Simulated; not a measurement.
## GaP: single-point calculation

- system: GaP (F-43m, 2 atoms in the cell)
- method: DFT PBE+D3(BJ), scalar-relativistic, plane waves, PAW, PAW set soft_1, no spin polarisation

The structure derives from an entry of the Crystallography Open Database.

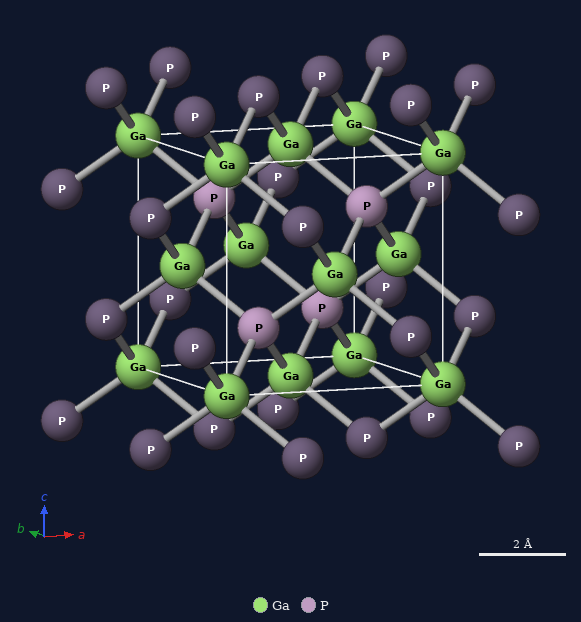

Figure 1. The structure as given in the input (ball-and-stick view of the cell 4 times as large as that of the calculation, set on its symmetry axes, seen slightly off an axis; neighbours outside the cell are drawn fainter). An atom can appear more than once, as a periodic image.

Input:
```yaml
crystal:
  lattice:
    - [0.0, 2.72525, 2.72525]
    - [2.72525, 0.0, 2.72525]
    - [2.72525, 2.72525, 0.0]
  atoms:
    - { symbol: Ga, position: [0.0, 0.0, 0.0] }
    - { symbol: P, position: [0.75, 0.75, 0.75] }
basis:
  ecutwfc: 420
kpoints:
  mp_grid: { grid: [6, 6, 6] }
hamiltonian:
  xc: pbe
  pseudopotentials: { kind: paw, paw: { folder: soft_1 } }
  dispersion: d3bj
scf:
  occupations: { method: gaussian, width: 0.1 }
output:
  forces: true
  stress: true
  eigenvalues: true
```

Command:
```bash
dft run input.yaml --threads 1 --pin off --max-ram 3072MiB --backend cpu --events-out ev --progress --plain --runs-dir out
```

Output:
```
Engine: dft, aarch64-unknown-linux-gnu
Pseudopotentials: kind: paw
Pseudopotential: Ga, paw, valence charge 13, recommended cutoff 420 eV (normal), [file]
Pseudopotential: P, paw, valence charge 5, recommended cutoff 420 eV (normal), [file]
Functional definition: PBE
  parameter kappa = 0.804
  parameter beta = 0.06672455060314922
  exchange = pbe_x(kappa = kappa, mu = beta*pi^2/3)
  correlation = pbe_c(beta = beta)
Crystal: 2 atoms, lattice volume = 40.481 Å³
Basis set: ecut = 420 eV, 749 PW (Γ), exchange–correlation on 54×54×54 points (8 copies of the dense FFT grid, shifted against one another)
Bands: 13, of which v1, the nominal top of the filled ones, is band 9 counted from 1 (8 counted from 0)
Symmetry: 24 space group operations
Space group: F-43m (ITA 216), of the structure as read, at distance tolerance 3.4e-5 Å
k-points: 16 of 216 (time reversal used)
Non-local potential: Ga, projectors of the file, l = 0: 2, l = 1: 2, l = 2: 3, l = 3: 1
Non-local potential: P, projectors of the file, l = 0: 2, l = 1: 2, l = 2: 1
PAW form: soft (Blöchl's): semilocal exchange-correlation on the pseudo side does not see the compensation charge
PAW one-centre angular grid: Ga, 590 points (default); XC on 64 Gauss nodes
PAW one-centre angular grid: P, 110 points (default); XC on 64 Gauss nodes
Initial density: superposition of atomic densities (chi_scale 0.1, normalization cell, long waves kept (reshape's long-wave potential 0.00 eV rms))
Initial wavefunctions: pseudopotential atomic-orbital guess
Functional: x = pbe(κ = 0.804, μ = 0.2195149727645171), c = pbe(β = 0.06672455060314922)
SCF iter   1: F=—  HF=-4540.323162 eV  |F-HF|=—  |Δ(HF+E_count)|=         —  Δρ=4.67e-2  dr2=7.13e-1  ethr=3.10e-3  ⟨swp⟩=6.2  Hψ=1406  notcnv=0
preconditioner: auto → none  [insulator: Δε(μ)=1.933 eV  Ē_g=15.338 eV  σ=0.100 eV  W_gap=1.00  n_scr=14 (ndim 8)  ℏωp=24.8 eV  f_vac=0.000  D(μ)=0.00/eV (n_scr^D=0)  ε∞_Penn≈3.6]
SCF iter   2: F=—  HF=-4540.179103 eV  |F-HF|=—  |Δ(HF+E_count)|=   1.44e-1  Δρ=2.18e-2  dr2=1.04e-1  ethr=3.10e-3  ⟨swp⟩=2.2  Hψ=420  notcnv=0
SCF iter   3: F=—  HF=-4540.175857 eV  |F-HF|=—  |Δ(HF+E_count)|=   3.25e-3  Δρ=5.67e-3  dr2=1.24e-2  ethr=5.77e-4  ⟨swp⟩=3.0  Hψ=416  notcnv=0
SCF iter   4: F=—  HF=-4540.172737 eV  |F-HF|=—  |Δ(HF+E_count)|=   3.12e-3  Δρ=2.23e-3  dr2=8.18e-4  ethr=6.88e-5  ⟨swp⟩=2.0  Hψ=416  notcnv=0
SCF iter   5: F=—  HF=-4540.172323 eV  |F-HF|=—  |Δ(HF+E_count)|=   4.14e-4  Δρ=4.60e-4  dr2=3.47e-5  ethr=4.54e-6  ⟨swp⟩=2.6  Hψ=344  notcnv=0
SCF iter   6: F=—  HF=-4540.172338 eV  |F-HF|=—  |Δ(HF+E_count)|=   1.41e-5  Δρ=4.25e-5  dr2=3.39e-7  ethr=1.93e-7  ⟨swp⟩=2.7  Hψ=337  notcnv=0
SCF iter   7: F=-4540.172338 eV  HF=-4540.172338 eV  |F-HF|=1.63e-8  |Δ(HF+E_count)|=   9.09e-8  Δρ=5.34e-6  dr2=9.12e-9  ethr=5.56e-10  ⟨swp⟩=6.9  Hψ=1144  notcnv=0
SCF 1 converged in 7 iterations: F = -4540.172338 eV  dr2 = 9.12e-9
  greatest PAW one-centre occupation: 0.994 electrons in one spin orbital (limit 2), on the Ga atom at site 0 (counted from 0), in its partial waves of l = 2
SCF converged after 7 iterations
Free energy (F): -4540.172338 eV
Harris-Foulkes:  -4540.172338 eV  (|F-HF|=1.63e-8)
Internal energy: -4540.172338 eV  (E = F + TS)
E sigma→0 (E₀):  -4540.172338 eV
Fermi energy:    7.904013 eV
--- Per-component energies (eV) ---
  E_band       = -58.400464
  E_kinetic    = 180.918832
  E_local      = -1675.943237  (includes V_loc(G=0)·N_el)
  E_nonlocal   = -60.041377
  E_hartree    = 1014.885649
  E_xc         = -136.380151
  E_vxc        = -117.215061  (∫ρ·V_xc dr)
  E_paw        = -2550.333753  (= ΣΔE_a)
  E_vpaw       = -415.887693  (= ΣTr[D̂ρ^β])
  E_aug_tail   = -0.000212  (compensation charges beyond the density's cutoff)
  E_ewald      = -1312.644944
  E_disp       = -0.633145  (pairwise vdW)
  E_smearing   = -0.000000  (= −TS)
  E_closure    = -0.000000  (closes the sum)
  Σ components = -4540.172338   (vs F -4540.172338, Δ=0.00e0)
--- Forces (eV/Å), atoms counted from 1 ---
  atom   1  Ga     0.00000000    -0.00000000    -0.00000000
  atom   2  P      0.00000000    -0.00000000    -0.00000000
  max |Σ_I F_I| component: 3.24e-16 eV/Å
--- Stress (GPa, compression-positive) ---
       -0.165696      -0.000000      -0.000000
        0.000000      -0.165696       0.000000
       -0.000000       0.000000      -0.165696
  P = ⅓ Tr σ = -0.1657 GPa (-1.657 kbar)
--- Band table (eV; the first three rows and the last of 16) ---
  k-point 0: bands = ["-7.4586", "-7.4586", "-7.4586", "-7.3595", "-7.3595", "-5.4139", "7.0788", "7.0788", "7.0788", "8.9069", "10.9607", "10.9607", "10.9607"]
  k-point 1: bands = ["-7.4818", "-7.4507", "-7.4507", "-7.3594", "-7.3594", "-5.0574", "4.6919", "6.7077", "6.7077", "9.4924", "11.5091", "11.5091", "12.1044"]
  k-point 2: bands = ["-7.5225", "-7.4381", "-7.4381", "-7.3558", "-7.3558", "-4.1096", "1.8715", "6.1715", "6.1715", "8.9772", "11.8859", "11.8859", "14.6761"]
  k-point 15: bands = ["-7.5632", "-7.4125", "-7.3985", "-7.3798", "-7.3464", "-2.3773", "0.4726", "3.7027", "3.8151", "10.5542", "10.7246", "14.6266", "14.6495"]
```

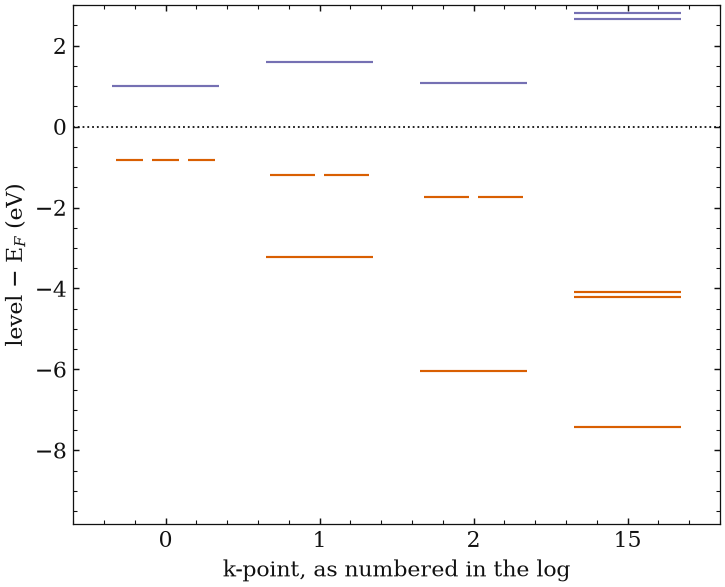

Figure 2. Kohn–Sham levels near the Fermi level (dotted) at the few k-points that the log prints; levels within 0.02 eV of each other stand side by side. Among these points the highest filled and lowest empty levels are 1.83 eV apart; the gap on the full mesh, 1.65 eV, has an edge at a point that isn't printed.

Key numbers:

```json
{"quantity": "outcome", "value": "converged"}
{"quantity": "space group (tolerance 0.01 Å)", "value": "F-43m (216)"}
{"quantity": "electrons treated", "value": "18"}
{"quantity": "free energy", "value": "−4540.1723 eV"}
{"quantity": "Fermi energy", "value": "7.904 eV"}
{"quantity": "gap on the k-point mesh", "value": "1.65 eV"}
{"quantity": "pressure", "value": "−0.17 GPa"}
{"quantity": "largest force (length of the vector)", "value": "under 0.001 eV/Å"}
{"quantity": "hardware", "value": "1 thread of Arm Neoverse V2, 24 GiB of memory available, shared host"}
{"quantity": "wall time", "value": "1 s"}
{"quantity": "peak memory", "value": "0.27 GiB"}
```
